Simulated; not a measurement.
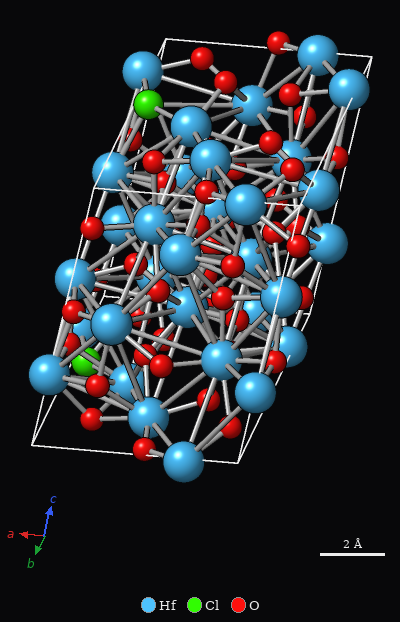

Figure 1. The input geometry (ball-and-stick view of the cell of the calculation, seen at an oblique angle). An atom can appear more than once, as a periodic image.

**Single-point calculation, with input and output: Hf$_{16}$ClO$_{31}$ (charge +1) (part 1 of 2)**

Hf$_{16}$ClO$_{31}$ (defect cell, 48 atoms in the cell, total charge +1), computed with DFT PBE, scalar-relativistic, plane waves, PAW, spin-polarised.

The structure derives from a Materials Project entry.

**What the program printed**
```
Engine: dft, aarch64-unknown-linux-gnu
Pseudopotentials: kind: paw
Pseudopotential: Hf, paw, valence charge 26, recommended cutoff 420 eV (normal), Hf.paw
Pseudopotential: Cl, paw, valence charge 7, recommended cutoff 420 eV (normal), Cl.paw
Pseudopotential: O, paw, valence charge 6, recommended cutoff 420 eV (normal), O.paw
Functional definition: PBE
  parameter kappa = 0.804
  parameter beta = 0.06672455060314922
  exchange = pbe_x(kappa = kappa, mu = beta*pi^2/3)
  correlation = pbe_c(beta = beta)
Crystal: 48 atoms, lattice volume = 513.331 Å³
Basis set: ecut = 420 eV, 10089 PW (Γ), exchange–correlation on 120×120×120 points (8 copies of the dense FFT grid, shifted against one another)
Bands: 366, of which v1, the nominal top of the filled ones, is band 304 counted from 1 (303 counted from 0)
Symmetry: 1 space group operations
Space group: P1 (ITA 1), of the structure as read, at distance tolerance 8.0e-5 Å
Magnetic group: BNS 1.1 (UNI 1), of the structure as read, at distance tolerance 8.0e-5 Å
k-points: 8
Non-local potential: Hf, projectors of the file, l = 0: 3, l = 1: 2, l = 2: 2, l = 3: 3
Non-local potential: Cl, projectors of the file, l = 0: 2, l = 1: 2, l = 2: 2
Non-local potential: O, projectors of the file, l = 0: 2, l = 1: 2, l = 2: 1
PAW form: soft (Blöchl's): semilocal exchange-correlation on the pseudo side does not see the compensation charge
PAW one-centre angular grid: Hf, 590 points (default); XC on 64 Gauss nodes
PAW one-centre angular grid: Cl, 110 points (default); XC on 64 Gauss nodes
PAW one-centre angular grid: O, 110 points (default); XC on 64 Gauss nodes
Initial density: superposition of atomic densities (chi_scale 0.1, normalization cell, long waves kept (reshape's long-wave potential 0.06 eV rms))
Starting moments: Σ|m| = 0.86 μB on 5 of 48 sites
Initial wavefunctions: pseudopotential atomic-orbital guess
Functional: x = pbe(κ = 0.804, μ = 0.2195149727645171), c = pbe(β = 0.06672455060314922)
SCF iter   1: F=—  HF=-270321.822775 eV  |F-HF|=—  |Δ(HF+E_count)|=         —  Δρ=4.64e-2 (↑4.64e-2 ↓4.64e-2)  dr2=4.31e1  dr2_m=2.24e-2  M=0.000 μB ∫|m|=0.103 μB  β_m=0.30  ethr=3.10e-3  ⟨swp⟩=5.0  Hψ=17262  notcnv=0  defer=391
Mixer restart at iter 1: flushing history
preconditioner: auto → Resta (q_TF=auto, 2.806 Å⁻¹)  ε∞=5.3  [insulator: Δε(μ)=1.307 eV  Ē_g=19.072 eV  σ=0.050 eV  W_gap=1.00  n_scr=192 (ndim 8)  ℏωp=39.3 eV  f_vac=0.000  D(μ)=0.00/eV (n_scr^D=0)  ε∞_Penn≈5.3]
spin=Collinear: Resta preconditioning applied to the charge; magnetization (m = ρ↑ − ρ↓) channel mixes plain (no charge-response kernel on spin).
SCF iter   2: F=—  HF=-270313.897067 eV  |F-HF|=—  |Δ(HF+E_count)|=    7.93e0  Δρ=3.02e-2 (↑3.02e-2 ↓3.02e-2)  dr2=1.84e1  dr2_m=1.14e-2  M=0.000 μB ∫|m|=0.081 μB  β_m=0.52  ethr=3.10e-3  ⟨swp⟩=3.0  Hψ=11544  notcnv=0  defer=904
SCF iter   3: F=—  HF=-270308.759049 eV  |F-HF|=—  |Δ(HF+E_count)|=    5.14e0  Δρ=1.17e-2 (↑1.16e-2 ↓1.17e-2)  dr2=2.79e0  dr2_m=7.98e-4  M=0.000 μB ∫|m|=0.033 μB  β_m=0.53  ethr=3.03e-3  ⟨swp⟩=2.0  Hψ=9288  notcnv=0  defer=904
SCF iter   4: F=—  HF=-270308.465084 eV  |F-HF|=—  |Δ(HF+E_count)|=   2.94e-1  Δρ=4.25e-3 (↑4.25e-3 ↓4.25e-3)  dr2=2.64e-1  dr2_m=3.88e-5  M=0.000 μB ∫|m|=0.008 μB  β_m=0.77  ethr=4.58e-4  ⟨swp⟩=3.1  Hψ=11755  notcnv=0  defer=902
SCF iter   5: F=—  HF=-270308.645584 eV  |F-HF|=—  |Δ(HF+E_count)|=   1.80e-1  Δρ=1.51e-3 (↑1.51e-3 ↓1.50e-3)  dr2=4.87e-2  dr2_m=9.42e-7  M=0.000 μB ∫|m|=0.002 μB  β_m=0.71  ethr=4.34e-5  ⟨swp⟩=2.0  Hψ=10810  notcnv=0  defer=902
SCF iter   6: F=—  HF=-270308.628474 eV  |F-HF|=—  |Δ(HF+E_count)|=   1.71e-2  Δρ=4.28e-4 (↑4.27e-4 ↓4.28e-4)  dr2=2.79e-3  dr2_m=5.62e-7  M=0.000 μB ∫|m|=0.001 μB  β_m=0.67  ethr=8.01e-6  ⟨swp⟩=2.0  Hψ=10704  notcnv=0  defer=902
SCF iter   7: F=—  HF=-270308.631798 eV  |F-HF|=—  |Δ(HF+E_count)|=   3.32e-3  Δρ=2.35e-4 (↑2.35e-4 ↓2.34e-4)  dr2=1.19e-3  dr2_m=3.95e-8  M=0.000 μB ∫|m|=0.000 μB  β_m=0.84  ethr=4.59e-7  ⟨swp⟩=2.0  Hψ=10711  notcnv=0  defer=902
SCF iter   8: F=—  HF=-270308.633184 eV  |F-HF|=—  |Δ(HF+E_count)|=   1.39e-3  Δρ=1.80e-4 (↑1.80e-4 ↓1.80e-4)  dr2=5.74e-4  dr2_m=7.21e-9  M=0.000 μB ∫|m|=0.000 μB  β_m=0.67  ethr=1.95e-7  ⟨swp⟩=2.0  Hψ=10720  notcnv=0  defer=902
SCF iter   9: F=—  HF=-270308.632969 eV  |F-HF|=—  |Δ(HF+E_count)|=   2.15e-4  Δρ=4.31e-5 (↑4.26e-5 ↓4.31e-5)  dr2=3.25e-5  dr2_m=9.06e-9  M=0.000 μB ∫|m|=0.000 μB  β_m=0.82  ethr=9.44e-8  ⟨swp⟩=2.0  Hψ=10692  notcnv=0  defer=902
SCF iter  10: F=—  HF=-270308.633012 eV  |F-HF|=—  |Δ(HF+E_count)|=   4.24e-5  Δρ=2.32e-5 (↑2.31e-5 ↓2.32e-5)  dr2=1.02e-5  dr2_m=3.45e-10  M=0.000 μB ∫|m|=0.000 μB  β_m=0.75  ethr=5.34e-9  ⟨swp⟩=2.0  Hψ=10720  notcnv=0  defer=902
SCF iter  11: F=—  HF=-270308.633011 eV  |F-HF|=—  |Δ(HF+E_count)|=   3.59e-7  Δρ=1.06e-5 (↑1.05e-5 ↓1.06e-5)  dr2=2.11e-6  dr2_m=2.58e-10  M=0.000 μB ∫|m|=0.000 μB  β_m=0.70  ethr=1.69e-9  ⟨swp⟩=2.0  Hψ=10720  notcnv=0  defer=902
SCF iter  12: F=—  HF=-270308.633011 eV  |F-HF|=—  |Δ(HF+E_count)|=  1.16e-10  Δρ=4.21e-6 (↑4.21e-6 ↓4.17e-6)  dr2=3.18e-7  dr2_m=6.73e-11  M=0.000 μB ∫|m|=0.000 μB  β_m=0.73  ethr=3.46e-10  ⟨swp⟩=2.0  Hψ=10720  notcnv=0  defer=902
SCF iter  13: F=-270308.633012 eV  HF=-270308.633012 eV  |F-HF|=9.14e-9  |Δ(HF+E_count)|=   1.38e-7  Δρ=1.30e-6 (↑1.30e-6 ↓1.30e-6)  dr2=3.70e-8  dr2_m=2.00e-12  M=0.000 μB ∫|m|=0.000 μB  ethr=1.64e-11  ⟨swp⟩=9.0  Hψ=28156  notcnv=0
SCF 1 converged in 13 iterations: F = -270308.633012 eV  dr2 = 3.70e-8
  greatest PAW one-centre occupation: 0.999 electrons in one spin orbital (limit 2), on the Hf atom at site 0 (counted from 0), in its partial waves of l = 0
```

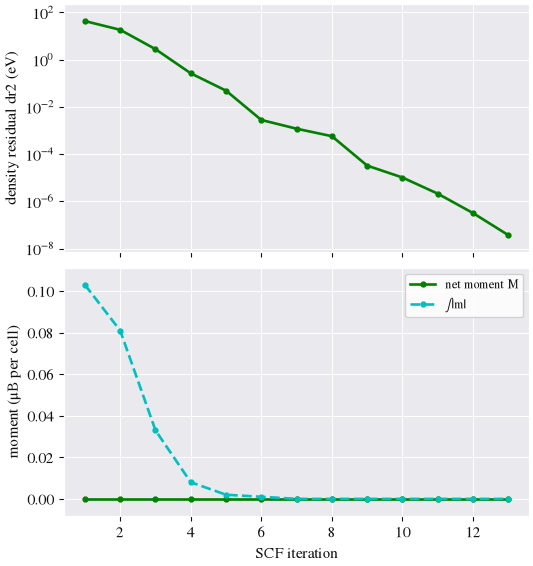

Figure 2. Convergence of the self-consistent field: density residual dr2 and magnetic moment against the SCF iteration. The residual falls at every step. The net moment stays at 0.0 μB per cell, and ∫|m| falls to zero.

```
WARN: the starting moments were not kept: the SCF closed with an absolute magnetisation of 2.7e-6 μB, where they sum to 0.86 μB in size (5 sites). That is at most 0.1 of that sum. Measured as dr2_m measures the in/out step, that magnetisation stands 1.7e-13 eV from none, at or under the dr2_threshold of 1.0e-7 eV: it is no larger than a step whose dr2_m would equal this threshold. The system may hold no moment; this SCF shows only that its start led to no more than that. To try another start: raise the starting moments (crystal.atoms[].spin, magnetization.per_species, magnetization.initial_magnetization, or on a non-collinear deck that types none of these the spinor_matrix: blocks that start its atoms; where the total moment is fixed, keep their sum and leave initial_magnetization as it is; typed ones take the place of any that the run laid by itself, positive ones on a crystal's lanthanoids without a Hubbard term where scf.initial_density.shell_occupations: [] is typed) or, if the notice of its spin-set hold's release reads "site moments contracting" or "site moments show no strong build", lengthen the hold (scf.mixing.spin_hold: { on: { confirm: 4 } }). Each may lead to a state that holds a moment. A second SCF, from the converged charge density, with the starting moments and any scf.initial_density.shell_occupations laid on it anew, would have followed, and was not run: the deck does not ask for one (magnetization.retry_lost_moments is false, the default). To let it run, set magnetization.retry_lost_moments: true and run the deck again, where that key's refused combinations let it; where memory then withholds it, that run's warning says so.
SCF converged after 13 iterations
Magnetization: 0.0000 μB (304.0000 up, 304.0000 down)
Absolute magnetization: 0.0000 μB (∫|ρ↑−ρ↓|, with the PAW one-centre terms)
Spin contamination: 0.0000 ħ² per cell (⟨S²⟩ above its minimum at these occupations)
Per-site moments (μB) at R_I (Å): [(-5.000041355794576e-9, 0.8319631356642114), (-3.4746693670414196e-9, 0.8330435516826132), (-4.187279440163852e-9, 0.8197757971670173), (3.408268361803308e-8, 0.8011687454488714), (-5.215996330145312e-9, 0.828751556586329), (-5.455367748116105e-9, 0.8314701869610973), (-6.675903000922113e-9, 0.8233347745590841), (-2.731572924262195e-8, 0.8351410790701724), (-3.165320639903711e-9, 0.8189337678734994), (3.647951342545048e-8, 0.8056097418576622), (-3.5174051367588772e-9, 0.8343706977337434), (-4.494424534745789e-9, 0.8284582975227893), (4.7197029123827854e-8, 0.837727551731806), (-4.254234050611632e-9, 0.8293517481957552), (-4.839830373038344e-9, 0.8308366588947119), (-4.345688633487762e-9, 0.8253689812878097), (9.95364896355575e-8, 0.9848662835055798), (4.0921878732925555e-9, 0.8421432799922326), (7.428154862887129e-9, 0.8776611241214692), (4.610027970536626e-9, 0.871188696025586), (-2.9098743305021735e-8, 0.8838003639126217), (1.7917253741450458e-8, 0.8754491890620502), (-3.688269100910516e-8, 0.8686336533961394), (-3.7631982624166346e-8, 0.8619740741742462), (6.29163065654767e-9, 0.8777031083594036), (-6.695775213294665e-8, 0.8797634300405782), (5.5468886683260955e-9, 0.8719850766834905), (-2.341067531914711e-8, 0.872385467955672), (7.755550329322516e-9, 0.8774463845710156), (-2.423432252336551e-8, 0.8688786105052506), (-6.974483045136868e-8, 0.885854638607135), (3.812198309899604e-9, 0.8784430944119017), (-1.376616303766154e-9, 0.8308366588947119), (4.654124667757713e-12, 0.8253689812878097), (-3.885910430623153e-8, 0.837727551731806), (-6.930904181578592e-8, 0.8293517481957552), (-6.477408997721196e-9, 0.8189337678734994), (-4.9631288739832234e-8, 0.8056097418576622), (1.4580146931174953e-8, 0.8343706977337434), (-3.435062794770217e-8, 0.8284582975227893), (4.494484782109183e-9, 0.8351410790701724), (-5.148632570781708e-8, 0.8233347745590841), (1.2812212174838476e-9, 0.8314701869610973), (2.6412613945813123e-9, 0.828751556586329), (-3.786371775359118e-8, 0.8319631356642114), (1.653384494498146e-8, 0.8330435516826132), (-4.724418431968121e-9, 0.8197757971670173), (-5.256919225184591e-8, 0.8011687454488714)]
Free energy (F): -270308.633012 eV
Harris-Foulkes:  -270308.633012 eV  (|F-HF|=9.14e-9)
Internal energy: -270308.633012 eV  (E = F + TS)
E sigma→0 (E₀):  -270308.633012 eV
Fermi energy:    17.531030 eV
--- Per-component energies (eV) ---
  E_band       = 1163.994127
  E_kinetic    = 12377.948160
  E_local      = -91492.227114  (includes V_loc(G=0)·N_el)
  E_nonlocal   = -18366.582057
  E_hartree    = 42138.623199
  E_xc         = -7205.431714
  E_vxc        = -7315.855826  (∫ρ·V_xc dr)
  E_paw        = -116402.150795  (= ΣΔE_a)
  E_vpaw       = 21683.378639  (= ΣTr[D̂ρ^β])
  E_aug_tail   = 0.077265  (compensation charges beyond the density's cutoff)
  E_ewald      = -91358.889956
  E_smearing   = -0.000000  (= −TS)
  E_closure    = 0.000000  (closes the sum)
  E_deformation_potential = 25.412762  (in the stress; not in F)
  Σ components = -270308.633012   (vs F -270308.633012, Δ=0.00e0)
--- Forces (eV/Å), atoms counted from 1 ---
  atom   1  Hf     0.06397167    -0.37145746    -0.00241201
  atom   2  Hf     0.29476067     0.01259065    -0.14503238
  atom   3  Hf    -1.36643699     1.11664880    -1.12858735
  atom   4  Hf    -0.01810521     0.09778580     0.31453009
  atom   5  Hf    -0.33835080    -0.02353521     0.06119301
  atom   6  Hf    -0.03713010    -0.29053130     0.06347629
  atom   7  Hf     0.11370326     0.06077870    -0.38984888
  atom   8  Hf     1.69426447     1.35973019     1.25499279
  atom   9  Hf    -0.02799774     0.47151741    -0.11131145
  atom  10  Hf    -0.22753842     0.05416501    -0.02294126
  atom  11  Hf     1.13933976    -1.43908037    -1.61977795
  atom  12  Hf    -0.00448263    -0.21781707     0.39986719
  atom  13  Hf     0.01530487     0.20717619    -0.05538617
  atom  14  Hf     0.57013168    -0.09650389     0.17803215
  atom  15  Hf    -1.33961077    -1.22128748     1.19466182
  atom  16  Hf    -0.13993260     0.02008518    -0.33847146
  atom  17  Cl     0.11089288    -0.07529375    -0.02947926
  atom  18  O     -0.02216937    -0.08657998     0.15568100
  atom  19  O     -0.08878957     0.22908493    -0.14450616
  atom  20  O      0.07545735     0.13494636     0.21134467
  atom  21  O     -0.22668219    -0.10796736     0.21815039
  atom  22  O     -0.15766396     0.08930449    -0.31470687
  atom  23  O      0.09669672    -0.04006516    -0.15284682
  atom  24  O      0.18582770     0.07299292     0.11641580
  atom  25  O     -0.02618688    -0.01742705    -0.01972089
  atom  26  O     -0.01751761    -0.00666808     0.00834680
  atom  27  O      0.08651654    -0.06956765     0.81241054
  atom  28  O      0.06510635    -0.01728605    -0.84938650
  atom  29  O      0.06335076     0.21546385    -0.06440466
  atom  30  O     -0.04129989    -0.24474748    -0.10445821
  atom  31  O     -0.26221471     0.10935130     0.15727252
  atom  32  O      0.18943013    -0.00753142     0.04388867
  atom  33  O      0.60812856     1.12898092     0.44028591
  atom  34  O      0.00183314     0.00832172    -0.02895981
  atom  35  O      0.02266081    -0.20042390    -0.09129944
  atom  36  O     -0.12694429     0.03811082     0.08631388
  atom  37  O     -0.00303342    -0.08976040    -0.05270337
  atom  38  O      0.18726460     0.01567875     0.10821985
  atom  39  O     -1.58213614     0.79489952    -0.53282114
  atom  40  O     -0.02913770     0.01147232     0.02795289
  atom  41  O     -0.38845878    -1.47885936     0.60794048
  atom  42  O     -0.00978691    -0.03044617    -0.03418310
  atom  43  O      0.00506275     0.28328765    -0.13147447
  atom  44  O      0.07901128    -0.00723363     0.05793950
  atom  45  O      0.01123825     0.05974228    -0.04636641
  atom  46  O     -0.45281748     0.01063475     0.27033078
  atom  47  O      1.22330542    -0.47236506    -0.40203162
  atom  48  O      0.03115474     0.00967948     0.02387878
  max |Σ_I F_I| component: 9.81e-6 eV/Å
--- Band table (eV; the first three rows and the last of 16) ---
  k-point 0 ↑: bands = ["-44.7888", "-44.6638", "-44.5292", "-44.5002", "-44.3402", "-44.2708", "-44.2312", "-44.2286", "-44.2247", "-44.1957", ... 156 levels left out ..., "5.9478", "5.9490", "5.9518", "5.9524", "5.9567", "5.9586", "5.9602", "5.9611", "5.9633", "5.9653", "5.9664", "5.9676", "5.9704", "5.9727", "5.9751", "5.9781", "5.9798", "5.9833", "5.9839", "5.9856", "5.9875", "5.9954", "5.9979", "5.9996", "6.0040", "6.0049", "6.0067", "6.0103", "6.0138",
      "6.0172", "6.0176", "6.0193", "6.0210", "6.0235", "6.0250", "6.0325", "6.0347", "6.0430", "6.0591", "6.0613", "6.0631", "6.0749", "10.1715", "10.2718", "10.4601", "10.7183", "10.7481", "10.7882", "10.8930", "11.0879", "11.0994", "11.2174", "11.3514", "11.3916", "11.4171", "11.4481", "11.4783", "11.5414", "11.5675", "11.6402", "11.6847", "11.7506", "11.8190", "11.9697", "12.0435", "12.0779", "12.1326", "12.1501", "12.1731",
      "12.2823", "12.3774", "12.4704", "12.5023", "12.5121", "12.5697", "12.5971", "12.6532", "12.7391", "12.8333", "12.9072", "12.9319", "12.9757", "13.0482", "13.1834", "13.2190", "13.2775", "13.3941", "13.4228", "13.4415", "13.4994", "13.5520", "13.5924", "13.6236", "13.6878", "13.7201", "13.7400", "13.7979", "13.8258", "13.9365", "13.9494", "14.0115", "14.1173", "14.1251", "14.1623", "14.2431", "14.2562", "14.3350", "14.3854", "14.4521",
      "14.4851", "14.5186", "14.5442", "14.5571", "14.5868", "14.6219", "14.6788", "14.7223", "14.7423", "14.8667", "14.9204", "14.9711", "14.9946", "15.0772", "15.1875", "15.2748", "15.3182", "15.3641", "15.4146", "15.4970", "15.5729", "15.7060", "15.7785", "15.8519", "15.9379", "15.9822", "16.0121", "16.1143", "16.1621", "18.8356", "20.2817", "20.5280", "20.7526", "20.8701", "20.9889", "21.0204", "21.0423", "21.1750", "21.2479", "21.3043",
      "21.3406", "21.4469", "21.4741", "21.5122", "21.5913", "21.6824", "21.7602", "21.7703", "21.8503", "21.9670", "22.0020", "22.0385", "22.0643", "22.0915", "22.1805", "22.1857", "22.2052", "22.3291", "22.5304", "22.6471", "22.6952", "22.7123", "22.7332", "22.9204", "22.9458", "23.0223", "23.1179", "23.1506", "23.1980", "23.2555", "23.3640", "23.4391", "23.4658", "23.5181", "23.5583", "23.6547", "23.7223", "23.7955", "23.9549", "24.0041",
      "24.0100", "24.1413", "24.1864", "24.2036", "24.3045", "24.3904", "24.5033", "24.6078", "24.6440", "24.7527", "24.8615"]
```
